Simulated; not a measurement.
# NaNbO3 (Lueshite): G0W0 under other settings

Aim: change settings of a G0W0 run on NaNbO3 (Lueshite) and see what moves.

Calculated with an electronic-structure code; G0W0 on LDA, plane waves, PAW.

The database entry behind the starting cell is an old determination (1925), so it need not match the best structure at ambient conditions.

### 1. Starting point

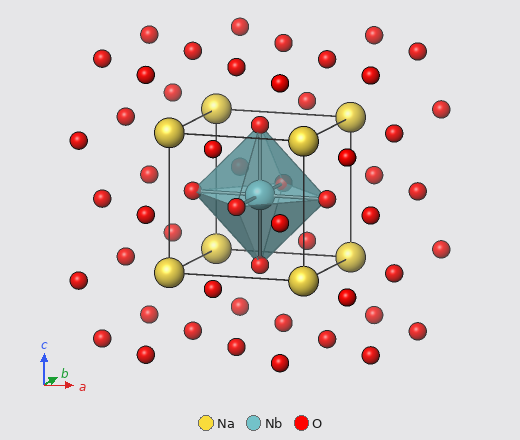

The starting structure, seen slightly off an axis (sodium yellow, niobium teal, oxygen red). Some periodic images of atoms are drawn too.

The cell and positions come from the Crystallography Open Database and are kept as given unless a step says otherwise. The default PAW set here is soft_1. Its files were made with PBE; for other functionals the partial waves and projectors stay those of PBE.

### 2. The base run: 4×4×4 mesh, 77 empty bands, screening to 69 eV

Now the one-shot GW correction: screening in the RPA, then the self-energy of the levels asked for.

Contents of input.yaml:

```yaml
crystal:
  lattice:
    - [3.906, 0.0, 0.0]
    - [0.0, 3.906, 0.0]
    - [0.0, 0.0, 3.906]
  atoms:
    - { symbol: Na, position: [0.0, 0.0, 0.0] }
    - { symbol: Nb, position: [0.5, 0.5, 0.5] }
    - { symbol: O, position: [0.5, 0.5, 0.0] }
    - { symbol: O, position: [0.0, 0.5, 0.5] }
    - { symbol: O, position: [0.5, 0.0, 0.5] }
kpoints:
  mp_grid: { grid: [4, 4, 4] }
hamiltonian:
  xc: lda
  pseudopotentials: { kind: paw, paw: { folder: "./paw" } }
scf:
  occupations: { method: fixed }
gw:
  n_empty_bands: 77
  ecut_chi: 69
  qp_bands: [v2, c2]
  qp_kpoints: band_edges
  screening: { model: contour_deformation }
```

Started as:

```
$ dft run input.yaml --threads 3 --pin off --max-ram 92160MiB --backend cuda --events-out ev --progress --plain --runs-dir out --devices 1 --max-vram 13GiB
```

Numbers of over 12 decimals in the logs are rounded to 6 here.

What it wrote:

```text
Warning: <dir> the record states the generating functional pbe (its physics header spells it `PBE`), which answers neither for hamiltonian.xc's functional nor for the lda family's — results may be inconsistent (PPs are generated against a specific XC)
Warning: <dir> the record states the generating functional pbe (its physics header spells it `PBE`), which answers neither for hamiltonian.xc's functional nor for the lda family's — results may be inconsistent (PPs are generated against a specific XC)
Warning: <dir> the record states the generating functional pbe (its physics header spells it `PBE`), which answers neither for hamiltonian.xc's functional nor for the lda family's — results may be inconsistent (PPs are generated against a specific XC)
GPUs: using 1 of 1 available (devices: 1).
Engine: dft, x86_64-unknown-linux-gnu
Pseudopotentials: kind: paw
Pseudopotential: Na, paw, valence charge 9, recommended cutoff 420 eV (normal), <dir>
Pseudopotential: Nb, paw, valence charge 13, recommended cutoff 420 eV (normal), <dir>
Pseudopotential: O, paw, valence charge 6, recommended cutoff 420 eV (normal), <dir>
Functional definition: SPW92
  exchange = slater_x
  correlation = pw_c
device memory: the entry about to start is reckoned to put 0.6 GiB on a device that reports 61.7 GiB free (of which the cap on the GPU budget leaves the run 13.0 GiB)
GPU FFT provider: cuFFT
GPU libraries: cuBLAS 13.8.2, cuFFT 12.4.0, cuSOLVER 12.3.4
Crystal: 5 atoms, lattice volume = 59.593 Å³
Basis set: ecut = 420 eV, 1189 PW (Γ)
Bands: 25, of which v1, the nominal top of the filled ones, is band 20 counted from 1 (19 counted from 0)
Symmetry: 48 space group operations
Space group: Pm-3m (ITA 221), of the structure as read, at distance tolerance 3.9e-5 Å
k-points: 10 of 64
Non-local potential: Na, projectors of the file, l = 0: 3, l = 1: 2, l = 2: 1
Non-local potential: Nb, projectors of the file, l = 0: 3, l = 1: 2, l = 2: 2, l = 3: 1
Non-local potential: O, projectors of the file, l = 0: 2, l = 1: 2, l = 2: 1
PAW form: soft (Blöchl's): semilocal exchange-correlation on the pseudo side does not see the compensation charge
PAW frozen core: Na, regenerated for the run's functional, and the local potential with it (the file was generated under x = pbe(κ = 0.804, μ = 0.219515), c = pbe(β = 0.066725))
PAW frozen core: Nb, regenerated for the run's functional, and the local potential with it (the file was generated under x = pbe(κ = 0.804, μ = 0.219515), c = pbe(β = 0.066725))
PAW frozen core: O, regenerated for the run's functional, and the local potential with it (the file was generated under x = pbe(κ = 0.804, μ = 0.219515), c = pbe(β = 0.066725))
PAW one-centre angular grid: Na, 110 points (default); XC on 64 Gauss nodes
[...]
E_vxc        = -520.773924  (∫ρ·V_xc dr)
  E_paw        = -3701.627009  (= ΣΔE_a)
  E_vpaw       = -350.653598  (= ΣTr[D̂ρ^β])
  E_aug_tail   = 0.002346  (compensation charges beyond the density's cutoff)
  E_ewald      = -2880.783380
  E_core_change = 0.857348  (= ΣΔE_core)
  E_smearing   = -0.000000  (= −TS)
  E_closure    = -0.000000  (closes the sum)
  Σ components = -7580.142423   (vs F -7580.142423, Δ=0.00e0)
--- Band table (eV; the first three rows and the last of 10) ---
  k-point 0: bands = [... 16 lower, 6.2251, 6.6552, 6.6552, 6.6552, 9.0604, 9.0604, 9.0604, 12.1217, ... 1 higher]
  k-point 1: bands = [... 16 lower, 5.5558, 6.0184, 6.5693, 6.5693, 9.1034, 10.6263, 10.6263, 13.1609, ... 1 higher]
  k-point 2: bands = [... 16 lower, 5.2949, 5.8240, 6.5635, 6.5635, 9.1473, 11.9582, 11.9582, 13.5650, ... 1 higher]
  k-point 9: bands = [... 16 lower, 2.7865, 7.4041, 7.4041, 7.4041, 13.2404, 13.2404, 13.2404, 14.5809, ... 1 higher]
--- G₀W₀: contour deformation, 6 samples at zero and on the imaginary axis and 2 off it, 64 q-points, 77 empty bands' worth ---
  eigenvalues of the whole cell's RPA ε∞ on this k-mesh (on a slab, of 1 + 4πα/V) = 6.8450, 6.8450, 6.8450; static W/v taken at q = 0 is 0.146091
  bands read: the sum over 97 bands ends inside a degenerate multiplet in 4 slots, whose members it reads at an even weight; the widest, k=0: bands 96 to 98 (counted from 1) at 2/3 each
  gw.qp_kpoints: band_edges: 7 of 10 stored k-points solved, in 1 pass; an edge of the gap read off the rows below is read off those points alone
    valence top: of the k-points left out ik 4 came nearest to being solved in a further pass, in band 20 (counted from 1, as in the quasiparticle table): it holds the edge there only if its correction is more favourable than any solved in that band by at least 0.588 eV; those differ by 0.066 eV
    conduction bottom: of the k-points left out ik 3 came nearest to being solved in a further pass, in band 21 (counted from 1, as in the quasiparticle table): it holds the edge there only if its correction is more favourable than any solved in that band by at least 1.514 eV; those differ by 0.123 eV
    ik  band        ε_KS         Σx   Σc(E_QP)       V_xc       Z   E_QP_lin       E_QP  E_QP is
     0    19      6.6552   -26.8773     4.9396   -22.0087  0.7296     6.7261     6.7263  root
     0    20      6.6552   -26.8773     4.9396   -22.0087  0.7296     6.7261     6.7263  root
     0    21      9.0604   -12.6827    -4.6910   -18.7448  0.7778    10.4702    10.4314  root
     0    22      9.0604   -12.6827    -4.6910   -18.7448  0.7778    10.4702    10.4314  root
     1    19      6.5693   -26.6779     4.9381   -21.7924  0.7272     6.6218     6.6219  root
     1    20      6.5693   -26.6779     4.9381   -21.7924  0.7272     6.6218     6.6219  root
     1    21      9.1034   -12.7379    -4.7220   -18.8388  0.7771    10.5220    10.4823  root
     1    22     10.6263   -14.4575    -4.5249   -20.3951  0.7522    12.0884    12.0391  root
[...]
9    19      7.4041   -26.0674     4.8801   -21.2481  0.7213     7.4649     7.4650  root
     9    20      7.4041   -26.0674     4.8801   -21.2481  0.7213     7.4649     7.4650  root
     9    21     13.2404   -14.5867    -6.2213   -22.3024  0.6996    14.8227    14.7349  root
     9    22     13.2404   -14.5867    -6.2213   -22.3024  0.6996    14.8227    14.7349  root
[key lines of the parts left out:]
SCF converged after 8 iterations
Free energy (F): -7580.142423 eV
Fermi energy:    7.404101 eV
```

The job ended after 17 s (1 × NVIDIA H100 80GB HBM3 (shared by 6 runs) with 3 threads of AMD EPYC 7R13 (Zen 3), shared host; peak memory 1 GiB).

In the SCF lines HF is the Harris–Foulkes energy and dr2 the Hartree energy of the density residual, in eV; the loop may stop once dr2 is under the threshold and the program's other checks hold. Hψ counts applications of the Hamiltonian.

This step gave:

```
bands summed                                 : 97
RPA ε∞ on this mesh (eigenvalues)            : 6.845, 6.845, 6.845
plane waves in the screening matrix          : 81
q-points in the mesh                         : 64
G0W0 gap on the mesh                         : 2.966 eV
k of the valence top                         : -0.5, -0.5, -0.5
k of the conduction bottom                   : 0, 0, 0
starting gap on the mesh                     : 1.656 eV
Z at the valence top                         : 0.7213
Z at the conduction bottom                   : 0.7778
least direct G0W0 gap on the computed points : 3.705 eV
```

The gap on the mesh goes from 1.66 eV to 2.97 eV, a correction of +1.31 eV. Between the two edge states, bare exchange in place of the xc potential would open the gap by 10.88 eV, and correlation takes back 9.57 eV.

### 3. Variant: no symmetry

input.yaml: that of step 2 with these lines changed.

```diff
@@ -11,2 +11,3 @@
     - { symbol: O, position: [0.5, 0.0, 0.5] }
+  symmetry: { detect: false }
 kpoints:
@@ -19,4 +20,4 @@
 gw:
-  n_empty_bands: 77
-  ecut_chi: 69
+  n_empty_bands: 62
+  ecut_chi: 60
   qp_bands: [v2, c2]
```

What it wrote:

```text
[...]
GPUs: using 1 of 1 available (devices: 1).
[...]
GPU FFT provider: cuFFT
GPU libraries: cuBLAS 13.8.2, cuFFT 12.4.0, cuSOLVER 12.3.4
Crystal: 5 atoms, lattice volume = 59.593 Å³
Basis set: ecut = 420 eV, 1189 PW (Γ)
Bands: 25, of which v1, the nominal top of the filled ones, is band 20 counted from 1 (19 counted from 0)
Symmetry: 1 space group operations
k-points: 36 of 64 (time reversal used)
[...]
GPU buffer pool allocated for 19683 grid points (all kernels)
[...]
SCF iter   1: F=—  HF=-7581.353346 eV  |F-HF|=—  |Δ(HF+E_count)|=         —  Δρ=8.70e-2  dr2=4.10e0  ethr=3.10e-3  ⟨swp⟩=4.0  Hψ=3638  notcnv=0  defer=70
[...]
SCF iter   9: F=-7580.142423 eV  HF=-7580.142423 eV  |F-HF|=7.80e-9  |Δ(HF+E_count)|=   7.03e-7  Δρ=4.33e-6  dr2=1.32e-8  ethr=2.50e-10  ⟨swp⟩=7.4  Hψ=3362  notcnv=0
SCF 1 converged in 9 iterations: F = -7580.142423 eV  dr2 = 1.32e-8
[...]
NSCF: frozen V_eff on 36 k-points, pencils in batches of 32, up to order 100
[...]
NSCF: frozen V_eff on 36 k-points
G₀W₀ screening: q 1/36
[... further progress lines ...]
SCF converged after 9 iterations
Free energy (F): -7580.142423 eV
[...]
Internal energy: -7580.142423 eV  (E = F + TS)
E sigma→0 (E₀):  -7580.142423 eV
Fermi energy:    7.404087 eV
[...]
--- Band table (eV; the first three rows and the last of 36) ---
  k-point 0: bands = [... 16 lower, 6.2251, 6.6551, 6.6551, 6.6551, 9.0603, 9.0603, 9.0603, 12.1217, ... 1 higher]
  k-point 1: bands = [... 16 lower, 5.5558, 6.0184, 6.5693, 6.5693, 9.1034, 10.6263, 10.6263, 13.1609, ... 1 higher]
  k-point 2: bands = [... 16 lower, 5.2948, 5.8239, 6.5635, 6.5635, 9.1472, 11.9582, 11.9582, 13.5650, ... 1 higher]
  k-point 35: bands = [... 16 lower, 2.7864, 7.4041, 7.4041, 7.4041, 13.2404, 13.2404, 13.2404, 14.5809, ... 1 higher]
[...]
0    19      6.6551   -26.8773     4.9873   -22.0087  0.7311     6.7736     6.7739  root
     0    20      6.6551   -26.8773     4.9873   -22.0087  0.7311     6.7736     6.7739  root
     0    21      9.0603   -12.6828    -4.6145   -18.7448  0.7789    10.5524    10.5079  root
     0    22      9.0603   -12.6828    -4.6145   -18.7448  0.7789    10.5524    10.5079  root
     1    19      6.5693   -26.6779     4.9855   -21.7924  0.7287     6.6691     6.6693  root
     1    20      6.5693   -26.6779     4.9855   -21.7924  0.7287     6.6691     6.6693  root
     1    21      9.1034   -12.7380    -4.6452   -18.8388  0.7782    10.6047    10.5591  root
     1    22     10.6263   -14.4575    -4.4542   -20.3951  0.7538    12.1659    12.1097  root
[...]
35    19      7.4041   -26.0674     4.9152   -21.2481  0.7232     7.4998     7.5001  root
    35    20      7.4041   -26.0674     4.9152   -21.2481  0.7232     7.4998     7.5001  root
    35    21     13.2404   -14.5867    -6.1494   -22.3024  0.7014    14.9061    14.8067  root
    35    22     13.2404   -14.5867    -6.1494   -22.3024  0.7014    14.9061    14.8067  root
```

Run time: 26 s. Hardware: 1 × NVIDIA H100 80GB HBM3 (shared by 6 runs) with 3 threads; peak memory 1 GiB.

The G0W0 gap on the mesh is 3.008 eV.

Against the base:

| setting | base | variant |
| --- | --- | --- |
| empty bands | 77 | 62 |
| screening cutoff (eV) | 69 | 60 |
| symmetry detection | - | false |

| quantity | variant | base |
| --- | --- | --- |
| starting gap on the mesh | 1.656 | 1.656 |
| G0W0 gap on the mesh | 3.008 | 2.966 |
| least direct G0W0 gap on the computed points | 3.734 | 3.705 |
| Z at the valence top | 0.723 | 0.721 |
| Z at the conduction bottom | 0.779 | 0.778 |

### 4. Results

```json
{
 "base": "2.97 eV, 17 s",
 "no symmetry": "3.01 eV, 26 s"
}
```

What this shows: No symmetry: the gap moves by +0.04 eV. The variant differs from the base in empty bands, screening cutoff and symmetry detection together, so the change can't be laid to one of them. Symmetry itself changes the cost, not the physics. All runs here use a coarse mesh and modest cutoffs; they test settings and are not final values. The 4×4×4 mesh is coarse for this cell (its supercell is 16 Å along the shortest edge). The RPA ε∞ on it, from the LDA start, is 6.85; such meshes misread the long-range screening, most where the gap is narrow. This is the ideal cubic cell; many perovskites, halides above all, are cubic only on average, and local tilts or off-centring can widen the gap. The many-body steps are scalar-relativistic: spin-orbit coupling is not in them.

[Paths, hosts, dates, memory and timing lines, banners, echoed tables and standing remarks are left out of the program output.]

[Logs are printed without paths, hosts, clocks, repeated set-up lines and the standing remarks that a program may print on its own settings, such as how far it seeks lower states.]

[Runs of the session that timed out or met a known fault of the program may be left out.]

[Cells called generated may have been cut or substituted from an entry of the Crystallography Open Database or the Materials Project.]

[Hosts, paths, dates, database ids (printed as entryN), source tags and the programs' standing remarks are cut or masked in the printed files.]
